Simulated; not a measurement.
## Bands by layer and vacuum level of the (110) face of fcc Ag (8-atom slab)

Aim: the bands that angle-resolved photoemission would see on the (110) face of fcc Ag (8-atom slab), and the vacuum level. Spin–orbit coupling is left out of the bands unless a step names it.

What experiments report for this system:
- Band energy, Shockley-type surface state, relative to Fermi level: -0.055 eV (high-resolution photoemission; clean Ag(110) crystal, earlier characterisation; 300 K; surface state, not a bulk band; from the group's earlier home-laboratory measurement, cited to a reference). Quoted in “Natural linewidth analysis of d-band photoemission from Ag(110)”, 2000, arxiv:cond-mat/0010057.

Main program and level: unnamed code; DFT, PBEsol, plane-wave PAW, scalar-relativistic; PAW set soft_1.

## Step 1: The structure

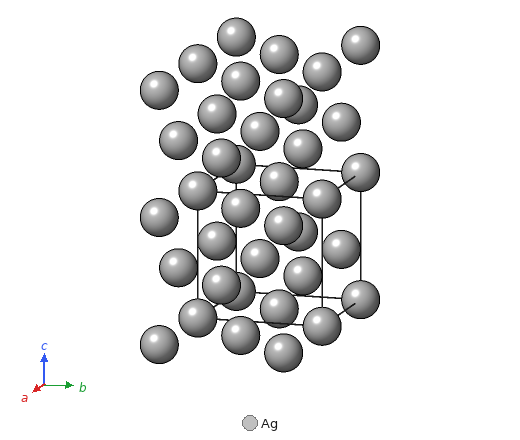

The starting structure, seen slightly off an axis (silver light grey). 2×1×2 cells are drawn. This picture shows the conventional cell, with its axes. Some periodic images of atoms are drawn too.

## Step 2: The crystal that the slab is cut from

The crystal itself, as given and without relaxation, is the reference for what the surface changes.

input.yaml reads:

```yaml
crystal:
  lattice:
    - [0.0, 2.04275, 2.04275]
    - [2.04275, 0.0, 2.04275]
    - [2.04275, 2.04275, 0.0]
  atoms:
    - { symbol: Ag, position: [0.0, 0.0, 0.0] }
kpoints:
  mp_grid: { grid: [10, 10, 10] }
scf:
  occupations: { method: fermi_dirac, width: 0.05 }
  n_extra_bands: 4
hamiltonian:
  xc: pbesol
  pseudopotentials: { kind: paw, paw: { folder: soft_1 }, xc_functional: pbe }
output:
  forces: true
  stress: true
```

Command:

```sh
dft run input.yaml --threads 8 --pin off --max-ram 22528MiB --backend cpu --events-out ev --progress --plain --runs-dir out
```

Numbers of over 12 decimals in the logs are rounded to 6 here.

Output:

```text
scf.n_extra_bands = 4 over 10 filled bands (N_el = 19.0): the run solves 14 bands
Engine: dft, aarch64-unknown-linux-gnu
Pseudopotentials: kind: paw
Pseudopotential: Ag, paw, valence charge 19, recommended cutoff 420 eV (normal), soft_1/Ag.paw
Functional definition: PBEsol
  exchange = pbesol_x
  correlation = pbesol_c
Crystal: 1 atoms, lattice volume = 17.048 Å³
Basis set: ecut = 420 eV, 331 PW (Γ), exchange–correlation on 40×40×40 points (8 copies of the dense FFT grid, shifted against one another)
Bands: 14, of which v1, the nominal top of the filled ones, is band 10 counted from 1 (9 counted from 0)
Symmetry: 48 space group operations
Space group: Fm-3m (ITA 225), of the structure as read, at distance tolerance 2.6e-5 Å
k-points: 47 of 1000
Non-local potential: Ag, projectors of the file, l = 0: 3, l = 1: 2, l = 2: 2, l = 3: 1
PAW form: soft (Blöchl's): semilocal exchange-correlation on the pseudo side does not see the compensation charge
PAW frozen core: Ag, regenerated for the run's functional, and the local potential with it (the file was generated under x = pbe(κ = 0.804, μ = 0.219515), c = pbe(β = 0.066725))
PAW one-centre angular grid: Ag, 590 points (default); XC on 64 Gauss nodes
Initial density: superposition of atomic densities (chi_scale 0.1, normalization cell)
Initial wavefunctions: pseudopotential atomic-orbital guess
Functional: x = pbesol(κ = 0.804, μ = 0.123457), c = pbesol(β = 0.046)
SCF iter   1: F=—  HF=-7522.622489 eV  |F-HF|=—  |Δ(HF+E_count)|=         —  Δρ=8.17e-2  dr2=1.21e0  ethr=3.10e-3  ⟨swp⟩=4.9  Hψ=3320  notcnv=0
preconditioner: auto → none  [insulator: Δε(μ)=0.230 eV  Ē_g=15.556 eV  σ=0.050 eV  W_gap=0.56  n_scr=8 (ndim 8)  ℏωp=29.8 eV  f_vac=0.000  D(μ)=0.52/eV (n_scr^D=0)  ε∞_Penn≈4.7]
SCF iter   2: F=—  HF=-7522.362054 eV  |F-HF|=—  |Δ(HF+E_count)|=   2.60e-1  Δρ=4.27e-2  dr2=1.93e-1  ethr=3.10e-3  ⟨swp⟩=2.3  Hψ=1546  notcnv=0  defer=13
SCF iter   3: F=—  HF=-7522.291070 eV  |F-HF|=—  |Δ(HF+E_count)|=   7.10e-2  Δρ=8.11e-3  dr2=6.27e-3  ethr=1.02e-3  ⟨swp⟩=2.3  Hψ=1281  notcnv=0  defer=13
SCF iter   4: F=—  HF=-7522.288106 eV  |F-HF|=—  |Δ(HF+E_count)|=   2.96e-3  Δρ=8.11e-4  dr2=1.01e-4  ethr=3.30e-5  ⟨swp⟩=1.9  Hψ=1082  notcnv=0  defer=13
SCF iter   5: F=—  HF=-7522.288078 eV  |F-HF|=—  |Δ(HF+E_count)|=   2.85e-5  Δρ=8.93e-5  dr2=3.63e-7  ethr=5.30e-7  ⟨swp⟩=2.0  Hψ=879  notcnv=0  defer=13
SCF iter   6: F=—  HF=-7522.288083 eV  |F-HF|=—  |Δ(HF+E_count)|=   5.61e-6  Δρ=1.03e-5  dr2=1.53e-8  ethr=5.26e-10  ⟨swp⟩=3.8  Hψ=1868  notcnv=0
SCF iter   7: F=-7522.288083 eV  HF=-7522.288083 eV  |F-HF|=3.64e-12  |Δ(HF+E_count)|=   2.88e-9  Δρ=3.31e-7  dr2=1.03e-11  ethr=8.03e-11  ⟨swp⟩=2.0  Hψ=2000  notcnv=0
SCF 1 converged in 7 iterations: F = -7522.288083 eV  dr2 = 1.03e-11
  greatest PAW one-centre occupation: 1.001 electrons in one spin orbital (limit 2), on the Ag atom at site 0 (counted from 0), in its partial waves of l = 0
SCF converged after 7 iterations
Free energy (F): -7522.288083 eV
Harris-Foulkes:  -7522.288083 eV  (|F-HF|=3.64e-12)
Internal energy: -7522.285388 eV  (E = F + TS)
E sigma→0 (E₀):  -7522.286735 eV
Entropy (-TS):   -0.002696 eV (-2.696 meV/atom)
Fermi energy:    16.995964 eV
--- Per-component energies (eV) ---
  E_band       = -238.768826
  E_kinetic    = 467.371819
  E_local      = -2083.761915  (includes V_loc(G=0)·N_el)
  E_nonlocal   = 34.542732
  E_hartree    = 1021.716715
  E_xc         = -157.980523
  E_vxc        = -200.783741  (∫ρ·V_xc dr)
  E_paw        = -3887.674384  (= ΣΔE_a)
  E_vpaw       = -499.571333  (= ΣTr[D̂ρ^β])
  E_aug_tail   = 0.000365  (compensation charges beyond the density's cutoff)
  E_ewald      = -2916.822938
  E_core_change = 0.322740  (= ΣΔE_core)
  E_smearing   = -0.002696  (= −TS)
  E_closure    = -0.000000  (closes the sum)
  Σ components = -7522.288083   (vs F -7522.288083, Δ=0.00e0)
--- Forces (eV/Å), atoms counted from 1 ---
  atom   1  Ag    -0.00000000     0.00000000     0.00000000
  max |Σ_I F_I| component: 2.26e-32 eV/Å
--- Stress (GPa, compression-positive) ---
       -2.260765       0.000000      -0.000000
       -0.000000      -2.260765       0.000000
       -0.000000       0.000000      -2.260765
  P = ⅓ Tr σ = -2.2608 GPa (-22.608 kbar)
```

Elapsed: 0.28 s, on 8 threads of Arm Neoverse V2, shared host; peak memory 0.26 GiB.

This step gave:

```
free energy             : -7522.2881 eV
energy at zero smearing : -7522.2867 eV
smearing term TS        : 0.002696 eV
Fermi energy            : 17.00 eV
symmetry operations     : 48
pressure                : -2.261 GPa
```

At -2.3 GPa the cell is away from the equilibrium volume of this level: left free, it would shrink.

## Step 3: Relaxation

System of this step: Ag. The cell holds 8 atoms: 8 Ag. Its edges and angles: a = 4.085 Å, b = 2.889 Å, c = 23.111 Å, α = 90.0°, β = 90.0°, γ = 90.0°. It derives from Ag. How the cell was made: stoichiometric; both faces alike. Regions: L1, 1 atom (1 Ag); L2, 1 atom (1 Ag); L3, 1 atom (1 Ag); mid, 2 atoms (2 Ag); rest, 3 atoms (3 Ag). Vacuum lies along c.

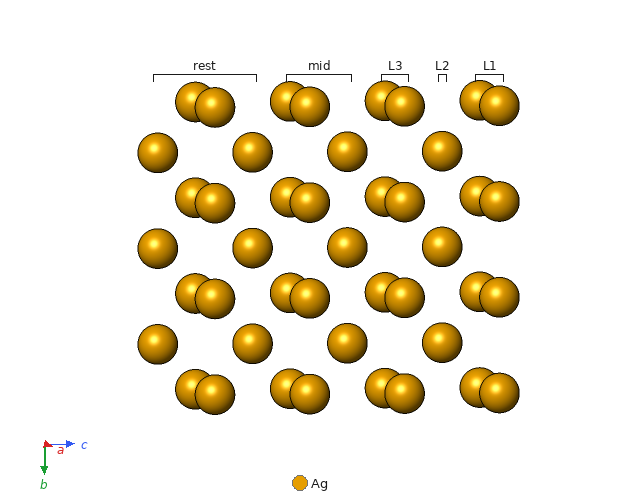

The cell of this step (silver orange). 1×3×1 cells are drawn. Some periodic images of atoms are drawn too.

The cut or typed positions aren't at rest, and spectra shift with geometry, so the relaxation comes first. 2 atoms are held to stand for the bulk.

input.yaml reads:

```yaml
crystal:
  lattice:
    - [4.0855, 0.0, 0.0]
    - [0.0, 2.8888847545, 0.0]
    - [0.0, 0.0, 23.1110966409]
  atoms:
    - { symbol: Ag, position: [1.0, 0.0, 0.718749824] }
    - { symbol: Ag, position: [0.5, 0.5, 0.656249874] }
    - { symbol: Ag, position: [1.0, 0.0, 0.593749925] }
    - { symbol: Ag, position: [0.5, 0.5, 0.531249975] }
    - { symbol: Ag, position: [1.0, 0.0, 0.468750025] }
    - { symbol: Ag, position: [0.5, 0.5, 0.406250075] }
    - { symbol: Ag, position: [1.0, 0.0, 0.343750126] }
    - { symbol: Ag, position: [0.5, 0.5, 0.281250176] }
kpoints:
  mp_grid: { grid: [8, 10, 1] }
scf:
  occupations: { method: fermi_dirac, width: 0.05 }
  n_extra_bands: 8
hamiltonian:
  xc: pbesol
  pseudopotentials: { kind: paw, paw: { folder: soft_1 }, xc_functional: pbe }
output:
  forces: true
  write_potential: true
  volumetric_format: []
relax:
  f_tol: 0.03
  max_steps: 45
  constraints: [{ sites: [3, 4] }]
```

Output:

```text
[...]
Crystal: 8 atoms, lattice volume = 272.770 Å³
Basis set: ecut = 420 eV, 5337 PW (Γ), exchange–correlation on 60×40×320 points (8 copies of the dense FFT grid, shifted against one another)
Bands: 84, of which v1, the nominal top of the filled ones, is band 76 counted from 1 (75 counted from 0)
Symmetry: 8 space group operations
[...]
k-points: 30 of 80
[...]
SCF iter   1: F=—  HF=-60178.957911 eV  |F-HF|=—  |Δ(HF+E_count)|=         —  Δρ=5.31e-2  dr2=8.86e0  ethr=3.10e-3  ⟨swp⟩=6.3  Hψ=9613  notcnv=0  defer=1
[...]
SCF iter   7: F=-60176.577790 eV  HF=-60176.577791 eV  |F-HF|=1.21e-6  |Δ(HF+E_count)|=   2.79e-6  Δρ=3.55e-5  dr2=4.16e-6  ethr=1.31e-8  ⟨swp⟩=11.9  Hψ=24344  notcnv=0
SCF 1 converged in 7 iterations: F = -60176.577790 eV  dr2 = 4.16e-6
[...]
relax step   1: F+E_penalty+E_count = -60176.57778980 eV  Δ(F+E_penalty+E_count) = +0.000e0 eV  max|allowed force component| = 4.588e-1 eV/Å  Δτ_max = 0.0000 Å  (7 SCF iters, dr2 threshold 2.25e-5 eV, accepted)
[...]
iter 1 solved again at ethr=5.61e-5 eV; its pass at ethr=3.10e-3 eV (dr2=8.52e-2 eV) is discarded
[...]
SCF iter   6: F=-60176.657652 eV  HF=-60176.657654 eV  |F-HF|=1.75e-6  |Δ(HF+E_count)|=   8.62e-7  Δρ=2.61e-5  dr2=2.91e-6  ethr=8.65e-9  ⟨swp⟩=12.3  Hψ=24380  notcnv=0
SCF 2 converged in 6 iterations: F = -60176.657652 eV  dr2 = 2.91e-6
relax step   2: F+E_penalty+E_count = -60176.65765231 eV  Δ(F+E_penalty+E_count) = -7.986e-2 eV  max|allowed force component| = 6.958e-2 eV/Å  Δτ_max = 0.1936 Å  (6 SCF iters, dr2 threshold 1.32e-5 eV, accepted)
SCF iter   1: F=—  HF=-60176.659113 eV  |F-HF|=—  |Δ(HF+E_count)|=         —  Δρ=4.94e-4  dr2=7.40e-4  ethr=5.14e-6  ⟨swp⟩=3.2  Hψ=5638  notcnv=0  defer=54
[...]
SCF iter   6: F=-60176.658992 eV  HF=-60176.658992 eV  |F-HF|=8.82e-8  |Δ(HF+E_count)|=   1.57e-7  Δρ=5.03e-6  dr2=9.49e-8  ethr=6.58e-11  ⟨swp⟩=10.6  Hψ=19028  notcnv=0
SCF 3 converged in 6 iterations: F = -60176.658992 eV  dr2 = 9.49e-8
relax step   3: F+E_penalty+E_count = -60176.65899215 eV  Δ(F+E_penalty+E_count) = -1.340e-3 eV  max|allowed force component| = 1.265e-2 eV/Å  Δτ_max = 0.0180 Å  (6 SCF iters, accepted)
NSCF: frozen V_eff on 30 k-points
the search or the solves at the SCF's close seem to have found levels that the self-consistency loop had missed (the run counts 1). By its estimate they hold under 1e-12 electrons; where the run keeps them, the occupations were computed again with them
WARN: The output density's exchange-correlation potential varies sharply where the density is thin. Do not read a vacuum level from v_tot or v_xc, or from such a field of the output density. On a cell that repeats whose density bears no net charge and no dipole along the vacuum's axis use v_es (v_loc + v_h of the components); under efield.dipole_correction with no amplitude use v_es + v_field, which holds any externa [...]
SCF converged after 6 iterations
Free energy (F): -60176.658992 eV
[...]
Internal energy: -60176.632908 eV  (E = F + TS)
E sigma→0 (E₀):  -60176.645950 eV
Entropy (-TS):   -0.026084 eV (-3.261 meV/atom)
Fermi energy:    6.382292 eV
[...]
--- Forces (eV/Å), atoms counted from 1 ---
  atom   1  Ag     0.00000000    -0.00000000    -0.00751371
  atom   2  Ag    -0.00000000    -0.00000000     0.00165362
  atom   3  Ag    -0.00000000    -0.00000000     0.01264888
  atom   4  Ag     0.00000000    -0.00000000    -0.06082584
  atom   5  Ag    -0.00000000     0.00000000     0.06082584
  atom   6  Ag     0.00000000     0.00000000    -0.01264888
  atom   7  Ag     0.00000000     0.00000000    -0.00165362
  atom   8  Ag    -0.00000000     0.00000000     0.00751371
  max |Σ_I F_I| component: 1.21e-17 eV/Å
--- Band table (eV; the first three rows and the last of 30) ---
  k-point 0: bands = [... 72 lower, 3.4884, 3.6545, 3.7430, 4.5535, 6.0447, 7.9163, 8.4014, 9.7182, ... 4 higher]
  k-point 1: bands = [... 72 lower, 3.5044, 3.5928, 3.7264, 4.6535, 6.2263, 8.1153, 8.9010, 9.9084, ... 4 higher]
  k-point 2: bands = [... 72 lower, 3.4838, 3.7020, 3.7045, 4.9689, 6.7417, 8.6629, 10.1456, 10.4368, ... 4 higher]
  k-point 29: bands = [... 72 lower, 6.4253, 6.4253, 7.7802, 7.7802, 9.5000, 9.5000, 10.0712, 10.0712, ... 4 higher]
--- Relaxed structure (3 steps of the walk, 3 accepted, 0 SCFs on fresh bases) ---
  F+E_penalty+E_count = -60176.65899215 eV   max|allowed force component| = 1.265e-2 eV/Å
  atoms:
    - { symbol: Ag, position: [1.0, 0, 0.711150] }
    - { symbol: Ag, position: [0.5, 0.500000, 0.655565] }
    - { symbol: Ag, position: [1.0, 0, 0.591112] }
    - { symbol: Ag, position: [0.5, 0.500000, 0.531250] }
    - { symbol: Ag, position: [1.0, 0.0, 0.468750] }
    - { symbol: Ag, position: [0.5, 0.500000, 0.408888] }
    - { symbol: Ag, position: [1.0, 0, 0.344435] }
    - { symbol: Ag, position: [0.5, 0.500000, 0.288850] }
```

Elapsed: 13 s, on 8 threads; peak memory 1.4 GiB.

The steps of the relaxation:

| step | energy less that of the first step (eV) | largest force component (eV/Å) |
| --- | --- | --- |
| 1 | 0.0000 | 0.4588 |
| 2 | -0.0799 | 0.0696 |
| 3 | -0.0812 | 0.0126 |

The run keeps the 8 symmetry operations that it works with, so distortions that break them were not tested.

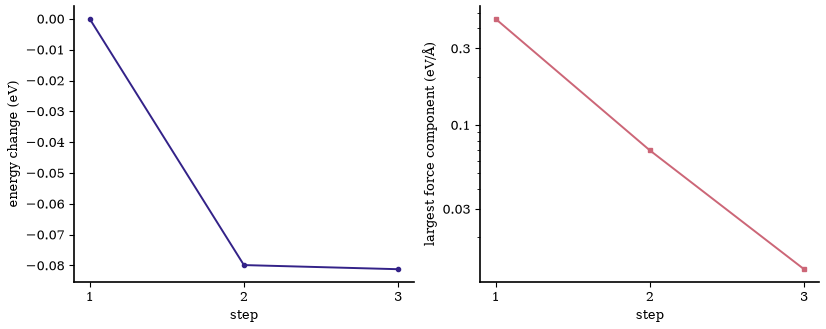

Energy and largest force along the relaxation.

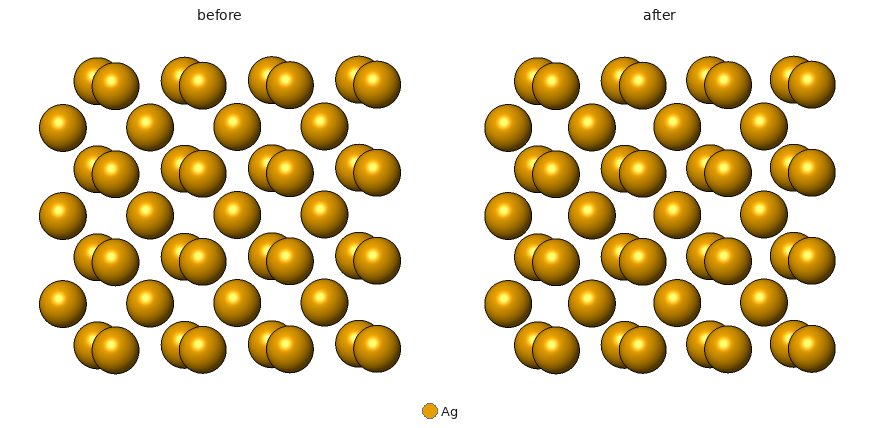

The structure before and after the relaxation, drawn at the same scale.

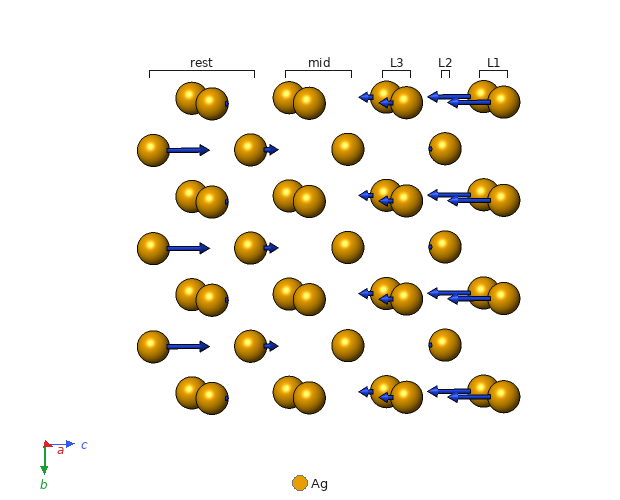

Displacements in the relaxation, exaggerated; the longest in the cell stands for 0.18 Å. 1×3×1 cells are drawn. Some periodic images of atoms are drawn too.

The atoms that moved most (Å):

| atom | dx | dy | dz | length |
| --- | --- | --- | --- | --- |
| Ag8 | 0.000 | 0.000 | 0.176 | 0.176 |
| Ag1 | 0.000 | 0.000 | -0.176 | 0.176 |
| Ag6 | 0.000 | 0.000 | 0.061 | 0.061 |
| Ag3 | 0.000 | 0.000 | -0.061 | 0.061 |
| Ag7 | 0.000 | 0.000 | 0.016 | 0.016 |
| Ag2 | 0.000 | 0.000 | -0.016 | 0.016 |

Numbers from this step:

* free energy: -60176.6590 eV
* energy at zero smearing: -60176.6460 eV
* smearing term TS: 0.02608 eV
* Fermi energy: 6.382 eV
* symmetry operations: 8
* work function, upper face: 4.312 eV
* work function, lower face: 4.312 eV

The relaxation ends 10 meV an atom lower, with a largest force component of 0.013 eV/Å on the free atoms.

## Step 4: Layer-resolved bands, DOS and potential

The main run: bands along the zone's path, each state's share in the top and middle regions, the DOS and the planar potential.

input.yaml reads:

```yaml
crystal:
  lattice:
    - [4.0855, 0.0, 0.0]
    - [0.0, 2.8888847545, 0.0]
    - [0.0, 0.0, 23.1110966409]
  atoms:
    - { symbol: Ag, position: [1.0, 0.0, 0.7111496233] }
    - { symbol: Ag, position: [0.5, 0.5, 0.6555645366] }
    - { symbol: Ag, position: [1.0, 0.0, 0.5911116463] }
    - { symbol: Ag, position: [0.5, 0.5, 0.531249975] }
    - { symbol: Ag, position: [1.0, 0.0, 0.468750025] }
    - { symbol: Ag, position: [0.5, 0.5, 0.4088883537] }
    - { symbol: Ag, position: [1.0, 0.0, 0.3444354634] }
    - { symbol: Ag, position: [0.5, 0.5, 0.2888503767] }
kpoints:
  mp_grid: { grid: [10, 14, 1] }
scf:
  occupations: { method: fermi_dirac, width: 0.05 }
  n_extra_bands: 10
hamiltonian:
  xc: pbesol
  pseudopotentials: { kind: paw, paw: { folder: soft_1 }, xc_functional: pbe }
output:
  forces: true
  write_potential: true
  volumetric_format: []
  dos:
    projected: true
    de: 0.05
    e_range: [-30, 12]
    method: { smearing: { sigma: 0.15, scheme: gaussian } }
  eigenstates:
    kpoints:
      - [0.5, 0.0, 0.0]
      - [0.45, 0.0, 0.0]
      - [0.4, 0.0, 0.0]
      - [0.35, 0.0, 0.0]
      - [0.3, 0.0, 0.0]
      - [0.25, 0.0, 0.0]
      # [... 40 more points ...]
      - [0.5, 0.07142857, 0.0]
      - [0.5, 0.03571429, 0.0]
    e_range: [-8.0, 4.0]
    unfold:
      supercell_matrix: [[1, 0, 0], [0, 1, 0], [0, 0, 1]]
      layers:
        axis: 3
        edges: [0.115773, 0.376662, 0.412188, 0.587812, 0.623338, 0.884226]
```

Output:

```text
[...]
Crystal: 8 atoms, lattice volume = 272.770 Å³
Basis set: ecut = 420 eV, 5337 PW (Γ), exchange–correlation on 60×40×320 points (8 copies of the dense FFT grid, shifted against one another)
Bands: 86, of which v1, the nominal top of the filled ones, is band 76 counted from 1 (75 counted from 0)
Symmetry: 8 space group operations
[...]
k-points: 48 of 140
[...]
SCF iter   1: F=—  HF=-60179.115743 eV  |F-HF|=—  |Δ(HF+E_count)|=         —  Δρ=5.39e-2  dr2=8.87e0  ethr=3.10e-3  ⟨swp⟩=6.5  Hψ=15874  notcnv=0  defer=17
[...]
SCF iter  10: F=-60176.667874 eV  HF=-60176.667874 eV  |F-HF|=5.43e-9  |Δ(HF+E_count)|=   8.15e-8  Δρ=1.86e-6  dr2=1.31e-8  ethr=6.58e-11  ⟨swp⟩=9.1  Hψ=31443  notcnv=0
SCF 1 converged in 10 iterations: F = -60176.667874 eV  dr2 = 1.31e-8
[...]
SCF converged after 10 iterations
Free energy (F): -60176.667874 eV
[...]
Internal energy: -60176.644845 eV  (E = F + TS)
E sigma→0 (E₀):  -60176.656359 eV
Entropy (-TS):   -0.023030 eV (-2.879 meV/atom)
Fermi energy:    6.391079 eV
[...]
--- Forces (eV/Å), atoms counted from 1 ---
  atom   1  Ag    -0.00000000    -0.00000000     0.00704443
  atom   2  Ag    -0.00000000     0.00000000     0.01628088
  atom   3  Ag    -0.00000000    -0.00000000     0.02421366
  atom   4  Ag     0.00000000     0.00000000    -0.02512686
  atom   5  Ag    -0.00000000    -0.00000000     0.02512686
  atom   6  Ag     0.00000000     0.00000000    -0.02421366
  atom   7  Ag     0.00000000    -0.00000000    -0.01628088
  atom   8  Ag     0.00000000     0.00000000    -0.00704443
  max |Σ_I F_I| component: 7.81e-18 eV/Å
--- Band table (eV; the first three rows and the last of 48) ---
  k-point 0: bands = [... 72 lower, 3.4682, 3.6516, 3.7233, 4.5467, 6.0396, 7.9133, 8.3785, 9.7214, ... 6 higher]
  k-point 1: bands = [... 72 lower, 3.4886, 3.6126, 3.6970, 4.5977, 6.1331, 8.0161, 8.6406, 9.8195, ... 6 higher]
  k-point 2: bands = [... 72 lower, 3.4053, 3.6192, 3.7141, 4.7534, 6.4050, 8.3109, 9.3420, 10.1029, ... 6 higher]
  k-point 47: bands = [... 72 lower, 6.4044, 6.4044, 7.7741, 7.7741, 9.4901, 9.4901, 10.0401, 10.0401, ... 6 higher]
```

Run time: 20 s. Hardware: 8 threads; peak memory 1.7 GiB.

This step gave:

```
free energy                                    : -60176.6679 eV
energy at zero smearing                        : -60176.6564 eV
smearing term TS                               : 0.02303 eV
Fermi energy                                   : 6.391 eV
zero of energy                                 : Fermi level
share of occupied states in no projected shell : 0.0109 of the occupied states in the window
DOS at the Fermi level                         : 2.662 states/eV/cell
work function, upper face                      : 4.314 eV
work function, lower face                      : 4.314 eV
```

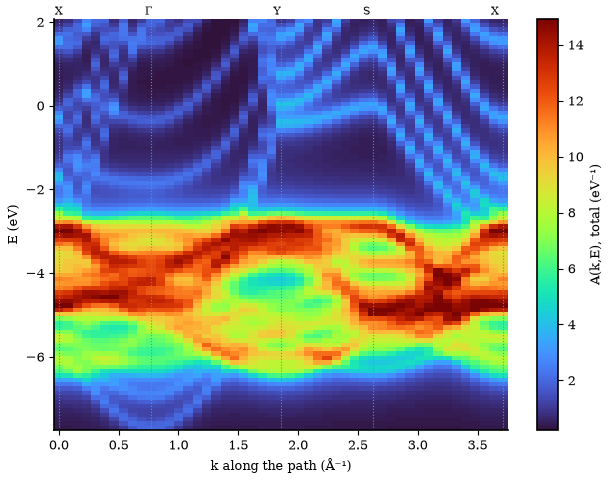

A(k,E), total over k along the path and E. Zero: Fermi level.

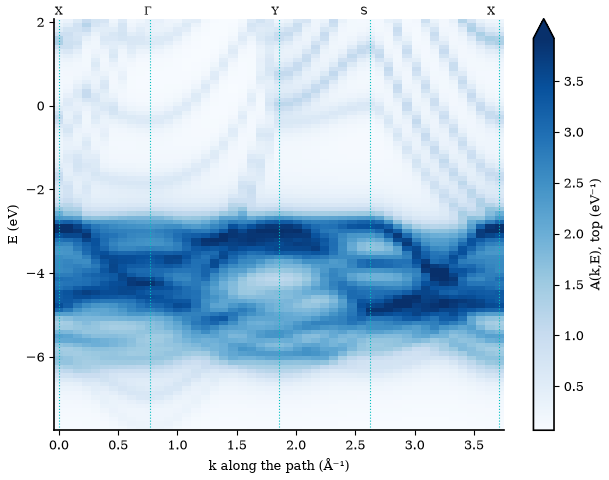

A(k,E), top over k along the path and E. Zero: Fermi level.

(Continued in part 2 of 3.)

[Logs are printed without paths, hosts, clocks, repeated set-up lines and the standing remarks that a program may print on its own settings, such as how far it seeks lower states.]

[Hosts, paths, dates, database ids (printed as entryN), source tags and the programs' standing remarks are cut or masked in the printed files.]

[Maps of the electrostatic potential energy from the program leave out the sawtooth potential of an applied field or a dipole correction, so their vacuum need not be flat; work functions include it.]
